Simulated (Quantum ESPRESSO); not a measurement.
## SiC (Moissanite 3C): the gap against the share of exact exchange

How does the gap of SiC (Moissanite 3C) depend on the share of exact exchange in a hybrid functional?

Program: Quantum ESPRESSO 7.5. Level of theory: DFT PBE, scalar-relativistic, plane waves, PseudoDojo norm-conserving pseudopotentials, table sr-pbe-0.4.1-standard, in the first sound run; inputs show where later runs differ. Results are calculated unless marked as measured.

## 1. The starting structure

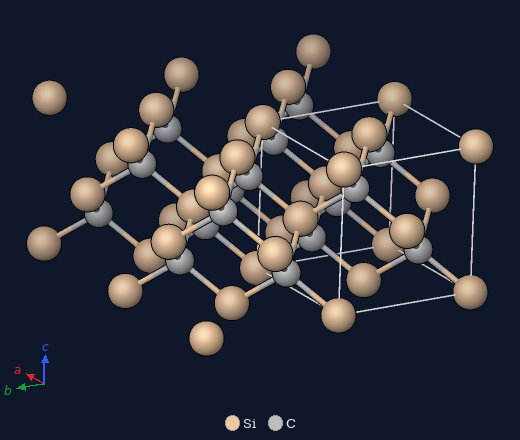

Start, viewed from a free direction; silicon light orange, carbon light grey. 2×2×1 cells are drawn. This picture shows the conventional cell, with its axes. Bonds to atoms that aren't drawn are left out. Some periodic images of atoms are drawn too.

## 2. Ground state

The semilocal ground state, on a finer mesh, as the point of departure.

Input file scf.in:

```
&CONTROL
  calculation = 'scf'
  prefix      = 'x'
  outdir      = './tmp'
  pseudo_dir  = './pseudo'
  tprnfor     = .true.
  tstress     = .true.
/
&SYSTEM
  ibrav       = 0
  nat         = 2
  ntyp        = 2
  ecutwfc     = 82.0
  occupations = 'fixed'
  nbnd        = 6
/
&ELECTRONS
  conv_thr         = 1.0d-12
  mixing_beta      = 0.7
  electron_maxstep = 100
/
ATOMIC_SPECIES
 Si     28.0850  Si.upf
 C      12.0110  C.upf
CELL_PARAMETERS angstrom
     0.000000000    2.179000000    2.179000000
     2.179000000    0.000000000    2.179000000
     2.179000000    2.179000000    0.000000000
ATOMIC_POSITIONS crystal
 Si     0.000000000   0.000000000   0.000000000
 C      0.750000000   0.750000000   0.750000000
K_POINTS automatic
 10 10 10 0 0 0
```

The run is started by

```console
OMP_NUM_THREADS=1 mpirun -n 8 pw.x -nk 8 -in scf.in > scf.out
```

The program printed:

```text
Program PWSCF v.7.5

     This program is part of the open-source Quantum ESPRESSO suite
     for quantum simulation of materials; please cite
         "P. Giannozzi et al., J. Phys.:Condens. Matter 21 395502 (2009);
         "P. Giannozzi et al., J. Phys.:Condens. Matter 29 465901 (2017);
         "P. Giannozzi et al., J. Chem. Phys. 152 154105 (2020);
     in publications or presentations arising from this work. More details at

     Message from routine setup:
     using ibrav=0 with symmetry is DISCOURAGED, use correct ibrav instead

     G-vector sticks info
     --------------------
     sticks:   dense  smooth     PW     G-vecs:    dense   smooth      PW
     Sum         769     769    241                14067    14067    2421

     Using Slab Decomposition

     bravais-lattice index     =            0
     lattice parameter (alat)  =       5.8233  a.u.
     unit-cell volume          =     139.6363 (a.u.)^3
     number of atoms/cell      =            2
     number of atomic types    =            2
     number of electrons       =         8.00
     number of Kohn-Sham states=            6
     kinetic-energy cutoff     =      82.0000  Ry
     charge density cutoff     =     328.0000  Ry
     scf convergence threshold =      1.0E-12
     mixing beta               =       0.7000
     number of iterations used =            8  plain     mixing
     Exchange-correlation= PBE
                           (   1   4   3   4   0   0   0)

     celldm(1)=   5.823326  celldm(2)=   0.000000  celldm(3)=   0.000000
     celldm(4)=   0.000000  celldm(5)=   0.000000  celldm(6)=   0.000000

     crystal axes: (cart. coord. in units of alat)
               a(1) = (   0.000000   0.707107   0.707107 )
               a(2) = (   0.707107   0.000000   0.707107 )
               a(3) = (   0.707107   0.707107   0.000000 )

     reciprocal axes: (cart. coord. in units 2 pi/alat)
               b(1) = ( -0.707107  0.707107  0.707107 )
               b(2) = (  0.707107 -0.707107  0.707107 )
               b(3) = (  0.707107  0.707107 -0.707107 )

     PseudoPot. # 1 for Si read from file:
     ./pseudo/Si.upf
     Pseudo is Norm-conserving + core correction, Zval =  4.0
     Using radial grid of 1510 points,  6 beta functions with:
                l(1) =   0
                l(2) =   0
                l(3) =   1
                l(4) =   1
                l(5) =   2
                l(6) =   2

     PseudoPot. # 2 for C  read from file:
     ./pseudo/C.upf
     Pseudo is Norm-conserving + core correction, Zval =  4.0
     Using radial grid of 1248 points,  4 beta functions with:
                l(1) =   0
                l(2) =   0
                l(3) =   1
                l(4) =   1

     atomic species   valence    mass     pseudopotential
     Si                4.00    28.08500     Si( 1.00)
     C                 4.00    12.01100     C ( 1.00)

     24 Sym. Ops. (no inversion) found

   Cartesian axes

     site n.     atom                  positions (alat units)
         1        Si     tau(   1) = (   0.0000000   0.0000000   0.0000000  )
         2        C      tau(   2) = (   1.0606602   1.0606602   1.0606602  )

     number of k points=    47
                       cart. coord. in units 2pi/alat
        k(    1) = (   0.0000000   0.0000000   0.0000000), wk =   0.0020000
        k(    2) = (   0.0707107   0.0707107  -0.0707107), wk =   0.0160000
        k(    3) = (   0.1414214   0.1414214  -0.1414214), wk =   0.0160000
        k(    4) = (   0.2121320   0.2121320  -0.2121320), wk =   0.0160000
        k(    5) = (   0.2828427   0.2828427  -0.2828427), wk =   0.0160000
        k(    6) = (  -0.3535534  -0.3535534   0.3535534), wk =   0.0080000
        k(    7) = (   0.1414214  -0.0000000   0.0000000), wk =   0.0120000
        k(    8) = (   0.2121320   0.0707107  -0.0707107), wk =   0.0480000
        k(    9) = (   0.2828427   0.1414214  -0.1414214), wk =   0.0480000
        k(   10) = (   0.3535534   0.2121320  -0.2121320), wk =   0.0480000
        k(   11) = (  -0.2828427  -0.4242641   0.4242641), wk =   0.0480000
        k(   12) = (  -0.2121320  -0.3535534   0.3535534), wk =   0.0480000
        k(   13) = (  -0.1414214  -0.2828427   0.2828427), wk =   0.0480000
        k(   14) = (  -0.0707107  -0.2121320   0.2121320), wk =   0.0480000
        k(   15) = (   0.0000000  -0.1414214   0.1414214), wk =   0.0240000
        k(   16) = (   0.2828427  -0.0000000   0.0000000), wk =   0.0120000
[...]
k(   40) = (   0.0000000  -0.2828427   0.4242641), wk =   0.0480000
        k(   41) = (  -0.1414214  -0.5656854   0.7071068), wk =   0.0480000
        k(   42) = (  -0.0707107  -0.4949747   0.6363961), wk =   0.0960000
        k(   43) = (  -0.0000000  -0.4242641   0.5656854), wk =   0.0480000
        k(   44) = (  -0.7071068   0.1414214   0.0000000), wk =   0.0240000
        k(   45) = (  -0.1414214  -0.4242641   0.7071068), wk =   0.0480000
        k(   46) = (  -0.0707107  -0.3535534   0.6363961), wk =   0.0480000
        k(   47) = (  -0.7071068   0.2828427   0.0000000), wk =   0.0240000

     Dense  grid:    14067 G-vectors     FFT dimensions: (  36,  36,  36)

     Initial potential from superposition of free atoms

     starting charge       7.9993, renormalised to       8.0000
     Starting wfcs are    8 randomized atomic wfcs

     per-process dynamical memory:    14.3 Mb

     Self-consistent Calculation

     iteration #  1     ecut=    82.00 Ry     beta= 0.70
     Davidson diagonalization with overlap
     ethr =  1.00E-02,  avg # of iterations =  3.7

     total energy              =     -20.38419355 Ry
     estimated scf accuracy    <       0.43333383 Ry

     iteration #  2     ecut=    82.00 Ry     beta= 0.70
     Davidson diagonalization with overlap
     ethr =  5.42E-03,  avg # of iterations =  2.0

     total energy              =     -20.51838013 Ry
     estimated scf accuracy    <       0.14696823 Ry

     iteration #  3     ecut=    82.00 Ry     beta= 0.70
     Davidson diagonalization with overlap
     ethr =  1.84E-03,  avg # of iterations =  1.7

     total energy              =     -20.53770786 Ry
     estimated scf accuracy    <       0.00316444 Ry

     iteration #  4     ecut=    82.00 Ry     beta= 0.70
     Davidson diagonalization with overlap
     ethr =  3.96E-05,  avg # of iterations =  5.4

     total energy              =     -20.53960137 Ry
     estimated scf accuracy    <       0.00289019 Ry

     iteration #  5     ecut=    82.00 Ry     beta= 0.70
     Davidson diagonalization with overlap
     ethr =  3.61E-05,  avg # of iterations =  1.9

     total energy              =     -20.54003170 Ry
[...]
Davidson diagonalization with overlap
     ethr =  1.97E-12,  avg # of iterations =  1.0

     total energy              =     -20.54007855 Ry
     estimated scf accuracy    <          3.4E-10 Ry

     iteration # 18     ecut=    82.00 Ry     beta= 0.70
     Davidson diagonalization with overlap
     ethr =  1.97E-12,  avg # of iterations =  1.0

     total energy              =     -20.54007855 Ry
     estimated scf accuracy    <          1.6E-10 Ry

     iteration # 19     ecut=    82.00 Ry     beta= 0.70
     Davidson diagonalization with overlap
     ethr =  1.97E-12,  avg # of iterations =  2.0

     total energy              =     -20.54007855 Ry
     estimated scf accuracy    <          2.6E-11 Ry

     iteration # 20     ecut=    82.00 Ry     beta= 0.70
     Davidson diagonalization with overlap
     ethr =  3.23E-13,  avg # of iterations =  1.9

     total energy              =     -20.54007855 Ry
     estimated scf accuracy    <          6.6E-11 Ry

     iteration # 21     ecut=    82.00 Ry     beta= 0.70
     Davidson diagonalization with overlap
     ethr =  3.23E-13,  avg # of iterations =  2.0

     total energy              =     -20.54007855 Ry
     estimated scf accuracy    <          1.9E-12 Ry

     iteration # 22     ecut=    82.00 Ry     beta= 0.70
     Davidson diagonalization with overlap
     ethr =  1.00E-13,  avg # of iterations =  1.9

     total energy              =     -20.54007855 Ry
     estimated scf accuracy    <          1.6E-11 Ry

     iteration # 23     ecut=    82.00 Ry     beta= 0.70
     Davidson diagonalization with overlap
     ethr =  1.00E-13,  avg # of iterations =  2.0

     total energy              =     -20.54007855 Ry
     estimated scf accuracy    <          1.9E-12 Ry

     iteration # 24     ecut=    82.00 Ry     beta= 0.70
     Davidson diagonalization with overlap
     ethr =  1.00E-13,  avg # of iterations =  1.0

     End of self-consistent calculation

          k = 0.0000 0.0000 0.0000 (  1807 PWs)   bands (ev):

    -5.9139   9.4945   9.4945   9.4945  15.7191  16.8071

          k = 0.0707 0.0707-0.0707 (  1771 PWs)   bands (ev):

    -5.7187   8.4847   9.3606   9.3606  15.9846  17.0495

          k = 0.1414 0.1414-0.1414 (  1760 PWs)   bands (ev):

    -5.1415   6.3634   9.0532   9.0532  15.6980  17.4075

          k = 0.2121 0.2121-0.2121 (  1757 PWs)   bands (ev):

    -4.2180   4.0497   8.7364   8.7364  15.2885  17.2723

          k = 0.2828 0.2828-0.2828 (  1754 PWs)   bands (ev):

    -3.0756   1.9950   8.5170   8.5170  15.0174  16.8975

          k =-0.3536-0.3536 0.3536 (  1772 PWs)   bands (ev):

    -2.3481   0.9528   8.4401   8.4401  14.9262  16.7305

          k = 0.1414-0.0000 0.0000 (  1780 PWs)   bands (ev):

    -5.6535   8.7384   9.0211   9.0211  15.9784  16.5207

          k = 0.2121 0.0707-0.0707 (  1761 PWs)   bands (ev):

    -5.2033   7.0838   8.5908   8.8703  15.6327  16.8931

          k = 0.2828 0.1414-0.1414 (  1761 PWs)   bands (ev):

    -4.3924   4.8797   8.2513   8.4994  15.3425  17.1111

          k = 0.3536 0.2121-0.2121 (  1758 PWs)   bands (ev):

    -3.3026   2.7466   8.0536   8.0959  15.1003  16.7307

          k =-0.2828-0.4243 0.4243 (  1745 PWs)   bands (ev):

    -2.3046   1.2461   7.6928   8.1503  15.0815  16.4725

          k =-0.2121-0.3536 0.3536 (  1748 PWs)   bands (ev):

    -2.5701   1.6151   7.5066   8.3939  15.3132  16.5234

          k =-0.1414-0.2828 0.2828 (  1756 PWs)   bands (ev):

    -3.6877   3.4276   7.5468   8.7667  15.6862  16.9233

          k =-0.0707-0.2121 0.2121 (  1758 PWs)   bands (ev):

    -4.7009   5.6099   7.8452   9.1615  16.1157  17.2653

          k = 0.0000-0.1414 0.1414 (  1761 PWs)   bands (ev):

    -5.3959   7.5413   8.4966   9.4132  16.3985  16.7470

          k = 0.2828-0.0000 0.0000 (  1748 PWs)   bands (ev):

    -4.8830   7.1016   8.0468   8.0468  14.4657  16.5773

          k = 0.3536 0.0707-0.0707 (  1753 PWs)   bands (ev):

[...]
k = 0.4243 0.1414-0.1414 (  1746 PWs)   bands (ev):

[...]
k =-0.2121-0.4950 0.4950 (  1756 PWs)   bands (ev):

[...]
k =-0.1414-0.4243 0.4243 (  1740 PWs)   bands (ev):

[...]
k =-0.0707-0.3536 0.3536 (  1754 PWs)   bands (ev):

[...]
k = 0.0000-0.2828 0.2828 (  1744 PWs)   bands (ev):

[...]
k = 0.4243 0.0000-0.0000 (  1736 PWs)   bands (ev):

[...]
k = 0.4950 0.0707-0.0707 (  1739 PWs)   bands (ev):

[...]
k =-0.1414-0.5657 0.5657 (  1746 PWs)   bands (ev):

[...]
k =-0.0707-0.4950 0.4950 (  1742 PWs)   bands (ev):

[...]
k =-0.0000-0.4243 0.4243 (  1758 PWs)   bands (ev):

[...]
k = 0.5657-0.0000 0.0000 (  1736 PWs)   bands (ev):

[...]
k =-0.0707-0.6364 0.6364 (  1742 PWs)   bands (ev):

[...]
k = 0.0000-0.5657 0.5657 (  1748 PWs)   bands (ev):

[...]
k =-0.7071 0.0000 0.0000 (  1724 PWs)   bands (ev):

[...]
k = 0.2828 0.1414 0.0000 (  1758 PWs)   bands (ev):

[...]
k = 0.3536 0.2121-0.0707 (  1754 PWs)   bands (ev):

[...]
k =-0.2828-0.4243 0.5657 (  1756 PWs)   bands (ev):

[...]
k =-0.2121-0.3536 0.4950 (  1758 PWs)   bands (ev):

[...]
k = 0.4243 0.1414-0.0000 (  1743 PWs)   bands (ev):

[...]
k =-0.2121-0.4950 0.6364 (  1742 PWs)   bands (ev):

[...]
k =-0.1414-0.4243 0.5657 (  1753 PWs)   bands (ev):

[...]
k =-0.0707-0.3536 0.4950 (  1757 PWs)   bands (ev):

[...]
k = 0.0000-0.2828 0.4243 (  1754 PWs)   bands (ev):

[...]
k =-0.1414-0.5657 0.7071 (  1738 PWs)   bands (ev):

[...]
k =-0.0707-0.4950 0.6364 (  1738 PWs)   bands (ev):

[...]
k =-0.0000-0.4243 0.5657 (  1747 PWs)   bands (ev):

    -1.0037   2.4097   3.9151   6.4825  13.7701  18.1526

          k =-0.7071 0.1414 0.0000 (  1742 PWs)   bands (ev):

    -0.8225   1.8957   5.6784   5.6898  12.0281  14.9562

          k =-0.1414-0.4243 0.7071 (  1751 PWs)   bands (ev):

    -1.4471   2.7457   4.6492   6.0280  14.4176  17.7703

          k =-0.0707-0.3536 0.6364 (  1752 PWs)   bands (ev):

    -0.9256   2.3982   4.3268   5.6419  14.6509  17.9828

          k =-0.7071 0.2828 0.0000 (  1750 PWs)   bands (ev):

    -0.6905   2.3556   4.6958   4.9174  14.1847  17.5611

     highest occupied, lowest unoccupied level (ev):     9.4945   10.8572

!    total energy              =     -20.54007855 Ry
     estimated scf accuracy    <          4.6E-13 Ry

     The total energy is the sum of the following terms:
     one-electron contribution =       5.61532812 Ry
     hartree contribution      =       2.33376864 Ry
     xc contribution           =      -7.55795355 Ry
     ewald contribution        =     -20.93122177 Ry

     convergence has been achieved in  24 iterations

     Forces acting on atoms (cartesian axes, Ry/au):

     atom    1 type  1   force =    -0.00000000   -0.00000000    0.00000000
     atom    2 type  2   force =     0.00000000    0.00000000   -0.00000000

     Total force =     0.000000     Total SCF correction =     0.000000

     Computing stress (Cartesian axis) and pressure

          total   stress  (Ry/bohr**3)                   (kbar)     P=       32.15
   0.00021855  -0.00000000  -0.00000000           32.15       -0.00       -0.00
  -0.00000000   0.00021855   0.00000000           -0.00       32.15        0.00
  -0.00000000   0.00000000   0.00021855           -0.00        0.00       32.15

     Writing all to output data dir ./tmp/x.save/ :
     XML data file, charge density, pseudopotentials, collected wavefunctions

   JOB DONE.
```

Wall time 3.9 s (8 MPI ranks of AMD EPYC 7B13 (Zen 3), shared host); peak memory 0.08 GiB; 29 s of CPU time.

Numbers from this step:

```
free energy                  : -279.4620 eV
energy per atom              : -139.7310 eV
volume per atom              : 10.35 Å³
pressure                     : 3.215 GPa
gap on the ground-state mesh : 1.363 eV
```

At this level the gap is 1.36 eV on the k-mesh of the self-consistent run, which can miss the band edges.

(Continued in part 2 of 3.)

[Launcher and loader lines and one remark on files are left out of these logs.]

[Logs are printed without paths, hosts, clocks, repeated set-up lines and the standing remarks that a program may print on its own settings, such as how far it seeks lower states.]

[Hosts, paths, dates, database ids (printed as entryN), source tags and the programs' standing remarks are cut or masked in the printed files.]
